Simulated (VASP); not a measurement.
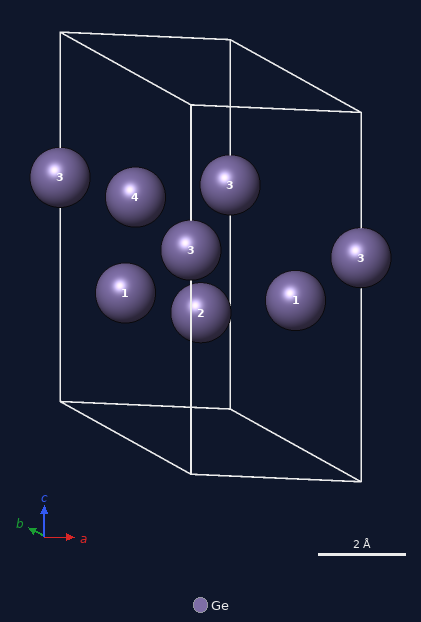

**Figure 1.** The structure as given in the input (spheres-only view of the cell of the calculation, with the vacuum cut short, seen slightly off an axis; atoms are numbered from 1 in the order of the input). An atom can appear more than once, as a periodic image.

# Workfunction calculation, with input and output: Ge (part 1 of 2)

- system: Ge (slab, 4 atoms in the cell)
- method: Kohn-Sham DFT of a periodic cell, PBEsol, VASP PAW PBE potentials, recommended, no spin polarisation (VASP 6.6.1)

The structure derives from an entry of the Crystallography Open Database.

OSZICAR:
```
N       E                     dE             d eps       ncg     rms          rms(c)
DAV:   1     0.404731129227E+03    0.40473E+03   -0.29733E+04  2861   0.233E+03
DAV:   2     0.370366205815E+02   -0.36769E+03   -0.36403E+03  3072   0.471E+02
DAV:   3    -0.152597542564E+02   -0.52296E+02   -0.51986E+02  3461   0.172E+02
DAV:   4    -0.171872433870E+02   -0.19275E+01   -0.19264E+01  2762   0.402E+01
DAV:   5    -0.172923155526E+02   -0.10507E+00   -0.10507E+00  3731   0.914E+00    0.405E+00
RMM:   6    -0.169791172373E+02    0.31320E+00   -0.21897E-01  2899   0.313E+00    0.231E+00
RMM:   7    -0.168315401279E+02    0.14758E+00   -0.39892E-01  3028   0.406E+00    0.349E-01
RMM:   8    -0.168312130139E+02    0.32711E-03   -0.36897E-02  3432   0.135E+00    0.122E-01
RMM:   9    -0.168297615859E+02    0.14514E-02   -0.12612E-02  3332   0.747E-01    0.124E-01
RMM:  10    -0.168307559049E+02   -0.99432E-03   -0.66696E-03  3728   0.344E-01    0.565E-02
RMM:  11    -0.168311301030E+02   -0.37420E-03   -0.76197E-04  3277   0.165E-01    0.344E-02
RMM:  12    -0.168323815346E+02   -0.12514E-02   -0.73475E-04  3581   0.108E-01    0.120E-02
RMM:  13    -0.168325334200E+02   -0.15189E-03   -0.14319E-04  3823   0.559E-02    0.113E-02
RMM:  14    -0.168327863860E+02   -0.25297E-03   -0.89002E-05  3048   0.460E-02    0.571E-03
RMM:  15    -0.168327890301E+02   -0.26441E-05   -0.23395E-05  3326   0.167E-02    0.490E-03
RMM:  16    -0.168330001751E+02   -0.21114E-03   -0.35195E-05  3000   0.155E-02    0.362E-03
RMM:  17    -0.168330098864E+02   -0.97113E-05   -0.17388E-06  2308   0.715E-03    0.168E-03
RMM:  18    -0.168330640643E+02   -0.54178E-04   -0.69067E-06  2444   0.868E-03    0.729E-04
RMM:  19    -0.168330734872E+02   -0.94229E-05   -0.99842E-07  2139   0.374E-03    0.359E-04
RMM:  20    -0.168330778766E+02   -0.43895E-05   -0.41058E-07  2048   0.278E-03    0.164E-04
RMM:  21    -0.168330782787E+02   -0.40206E-06   -0.45881E-08  1742   0.149E-03    0.768E-05
RMM:  22    -0.168330785641E+02   -0.28544E-06   -0.41554E-08  1672   0.132E-03    0.101E-04
RMM:  23    -0.168330785890E+02   -0.24856E-07   -0.22485E-08  1449   0.102E-03
   1 F= -.16833079E+02 E0= -.16832948E+02  d E =-.391384E-03
```

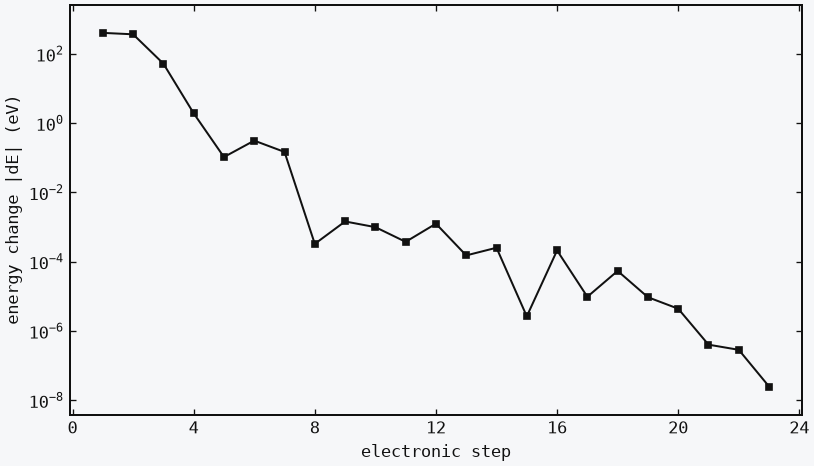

**Figure 2.** Convergence of the self-consistent field: energy change |dE| against the electronic step. It takes 23 electronic steps. The density is held fixed in the first few steps, and dE rises again when its update begins.

Parts of OUTCAR:
```
PREC = Accurate
   ENCUT = 520
   EDIFF = 1E-7
   ISMEAR = 1
   LREAL = False
   LASPH = True
   NELM = 80
   ISIF = 2
   GGA = PS

 ion  position               nearest neighbor table
   1  0.997  0.497  0.447-   4 2.39   2 2.43   2 2.43
   2  0.253  0.253  0.447-   3 2.39   1 2.43   1 2.43
   3  0.997  0.997  0.553-   2 2.39   4 2.43   4 2.43
   4  0.253  0.753  0.553-   1 2.39   3 2.43   3 2.43

  LATTYP: Found a simple orthorhombic cell.
 ALAT       =     4.0006828890
 B/A-ratio  =     1.4142135623
 C/A-ratio  =     4.4993172274

  Lattice vectors:

 A1 = (   4.0006828890,   0.0000000000,   0.0000000000)
 A2 = (   0.0000000000,   5.6578200000,   0.0000000000)
 A3 = (   0.0000000000,   0.0000000000,  18.0003414440)

Analysis of symmetry for initial positions (statically):
=====================================================================
 Subroutine PRICEL returns:
 Original cell was already a primitive cell.

 Routine SETGRP: Setting up the symmetry group for a
 simple orthorhombic supercell.

 Subroutine GETGRP returns: Found  8 space group operations
 (whereof  2 operations were pure point group operations)
 out of a pool of  8 trial point group operations.

The static configuration has the point symmetry C_1h.
 The point group associated with its full space group is D_2h.

Analysis of symmetry for dynamics (positions and initial velocities):
=====================================================================
 Subroutine PRICEL returns:
 Original cell was already a primitive cell.

 Routine SETGRP: Setting up the symmetry group for a
 simple orthorhombic supercell.

 Subroutine GETGRP returns: Found  8 space group operations
 (whereof  2 operations were pure point group operations)
 out of a pool of  8 trial point group operations.

The dynamic configuration has the point symmetry C_1h.
 The point group associated with its full space group is D_2h.

 Subroutine INISYM returns: Found  8 space group operations
 (whereof  2 operations are pure point group operations),
 and found     1 'primitive' translations

----------------------------------------------------------------------------------------

                                     Primitive cell

  volume of cell :     407.4403

  direct lattice vectors                    reciprocal lattice vectors
     4.000682889  0.000000000  0.000000000     0.249957327  0.176746521  0.000000000
    -4.000682889  5.657820000  0.000000000     0.000000000  0.176746521  0.000000000
     0.000000000  0.000000000 18.000341444     0.000000000  0.000000000  0.055554502

  length of vectors
     4.000682889  6.929386028 18.000341444     0.306133954  0.176746521  0.055554502

  position of ions in fractional coordinates (direct lattice)
     0.997390143  0.497390143  0.446930443
     0.252609857  0.252609857  0.446930443
     0.997390143  0.997390143  0.553069557
     0.252609857  0.752609857  0.553069557

  ion indices of the primitive-cell ions
   primitive index   ion index
                 1           1
                 2           2
                 3           3
                 4           4

----------------------------------------------------------------------------------------

 KPOINTS: Automatic mesh

Automatic generation of k-mesh.
 Grid dimensions read from file:
 generate k-points for:   10   10    1

 Generating k-lattice:

  Cartesian coordinates                     Fractional coordinates (reciprocal lattice)
     0.024995733  0.017674652  0.000000000     0.100000000  0.000000000  0.000000000
     0.000000000  0.017674652  0.000000000     0.000000000  0.100000000  0.000000000
     0.000000000  0.000000000  0.055554502     0.000000000  0.000000000  1.000000000

  Length of vectors
     0.030613395  0.017674652  0.055554502

  Shift w.r.t. Gamma in fractional coordinates (k-lattice)
     0.000000000  0.000000000  0.000000000

 Subroutine IBZKPT returns following result:
 ===========================================

 Found     36 irreducible k-points:

 Following reciprocal coordinates:
            Coordinates               Weight
  0.000000  0.000000  0.000000      1.000000
  0.100000  0.000000  0.000000      4.000000
  0.200000  0.000000  0.000000      4.000000
  0.300000  0.000000  0.000000      4.000000
  0.400000  0.000000  0.000000      4.000000
  0.500000  0.000000  0.000000      1.000000
  0.000000  0.100000  0.000000      2.000000
  0.100000  0.100000  0.000000      4.000000
  0.200000  0.100000  0.000000      4.000000
  0.300000  0.100000  0.000000      4.000000
  0.400000  0.100000  0.000000      2.000000
  0.500000  0.100000  0.000000      2.000000
 -0.400000  0.100000  0.000000      4.000000
 -0.300000  0.100000  0.000000      4.000000
 -0.200000  0.100000  0.000000      4.000000
 -0.100000  0.100000  0.000000      2.000000
  0.000000  0.200000  0.000000      2.000000
  0.100000  0.200000  0.000000      4.000000
  0.200000  0.200000  0.000000      4.000000
  0.300000  0.200000  0.000000      2.000000
  0.500000  0.200000  0.000000      2.000000
 -0.400000  0.200000  0.000000      4.000000
 -0.300000  0.200000  0.000000      4.000000
 -0.200000  0.200000  0.000000      2.000000
 [... further k-points ...]
   k-points           NKPTS =     36   k-points in BZ     NKDIM =     36   number of bands    NBANDS=     33
   number of dos      NEDOS =    301   number of ions     NIONS =      4
   total plane-waves  NPLWV = 226800
   dimension x,y,z NGX =    30 NGY =   54 NGZ =  140
   dimension x,y,z NGXF=    60 NGYF=  108 NGZF=  280
   ions per type =               4
   NGX,Y,Z   is equivalent  to a cutoff of  12.47, 12.96, 12.93 a.u.
   NGXF,Y,Z  is equivalent  to a cutoff of  24.93, 25.91, 25.86 a.u.
 SYSTEM =  unknown system
   PREC   = accura    normal or accurate (medium, high low for compatibility)
   ISTART =      0    job   : 0-new  1-cont  2-samecut
   ICHARG =      2    charge: 1-file 2-atom 10-const
   ISPIN  =      1    spin polarized calculation?
   LNONCOLLINEAR =      F non collinear calculations
   LSORBIT =      F    spin-orbit coupling
   LASPH  =      T    aspherical Exc in radial PAW
   ENCUT  =  520.0 eV  38.22 Ry    6.18 a.u.   7.44 12.88 33.47*2*pi/ulx,y,z
   NELM   =     80;   NELMIN=  2; NELMDL= -5     # of ELM steps
   EDIFF  = 0.1E-06   stopping-criterion for ELM
   LREAL  =      F    real-space projection
   EDIFFG = 0.1E-05   stopping-criterion for IOM
   NSW    =      0    number of steps for IOM
   IBRION =     -1    ionic relax: 0-MD 1-quasi-New 2-CG
   NFREE  =      0    steps in history (QN), initial steepest desc. (CG)
   ISIF   =      2    stress and relaxation
   ISYM   =      2    0-nonsym 1-usesym 2-fastsym
   POTIM  = 0.5000    time-step for ionic-motion
   TEBEG  =    0.0;   TEEND  =   0.0 temperature during run
   PSTRESS=    0.0 pullay stress
   NELECT =      56.0000    total number of electrons
   NUPDOWN=      -1.0000    fix difference up-down
   EMIN   =  10.00;   EMAX   =-10.00  energy-range for DOS
   EFERMI =   0.00;   METHOD = LEGACY
   ISMEAR =     1;   SIGMA  =   0.10  broadening in eV -4-tet -1-fermi 0-gaus
   EFERMI_NEDOS =   21; number of points for ismear=-14 and -15
   IALGO  =     68    algorithm
   IMIX   =      4    mixing-type and parameters
     AMIX     =   0.40;   BMIX     =  1.00
     AMIX_MAG =   1.60;   BMIX_MAG =  1.00
  volume/ion in A,a.u.               =     101.86       687.39
  Fermi-wavevector in a.u.,A,eV,Ry     =   0.844856  1.596547  9.711596  0.713782
  Thomas-Fermi vector in A             =   1.959951
   LORBIT       =      0    0 simple, 1 ext, 2 COOP (PROOUT), +10 PAW based schemes
   GGA     = PS    functional components
   LHFCALC =     F    Hartree Fock is set to
   AEXX    =    0.0000 exact exchange contribution
   IVDW    =     0    specifies the selected vdW correction
   LEPSILON=     F    determine dielectric tensor
   LRPA    =     F    only Hartree local field effects (RPA)
 non-spin polarized calculation
 RMM-DIIS sequential band-by-band and
 Methfessel and Paxton  Order N= 1 SIGMA  =   0.10
  energy-cutoff  :      520.00
  volume of cell :      407.44
 maximum number of plane-waves:     11046
 NGX is ok and might be reduce to    30
   NGX = 15   NGY = 25   NGZ = 67

 dipolmoment           0.000000      0.000000      0.000000 electrons x Angstroem

 number of electron      56.0000022 magnetization

 dipolmoment           0.000000      0.000000     -0.000000 electrons x Angstroem

 Free energy of the ion-electron system (eV)
  ---------------------------------------------------
  ext. energy  EPLUGINS =         0.00000000
  ---------------------------------------------------
  free energy    TOTEN  =       -16.83307859 eV

  energy without entropy =      -16.83268720  energy(sigma->0) =      -16.83294813

 E-fermi :  -2.4765     XC(G=0):  -3.0710     alpha+bet : -2.3149

 val. band max:       -2.4826575395   @ k =   0.2000   0.3000   0.0000
 cond. band min:      -2.3196070044   @ k =  -0.3000   0.3000   0.0000
 fundamental gap:      0.1630505351
 Fermi energy:        -2.4764638042
```

Run time: the VASP run behind this needed 1.7 min on 8 MPI ranks of Intel Xeon 6975P-C (Granite Rapids). The command was `mpirun -np 8 vasp_std > vasp.out`. The host was shared with other jobs, which can slow a run.
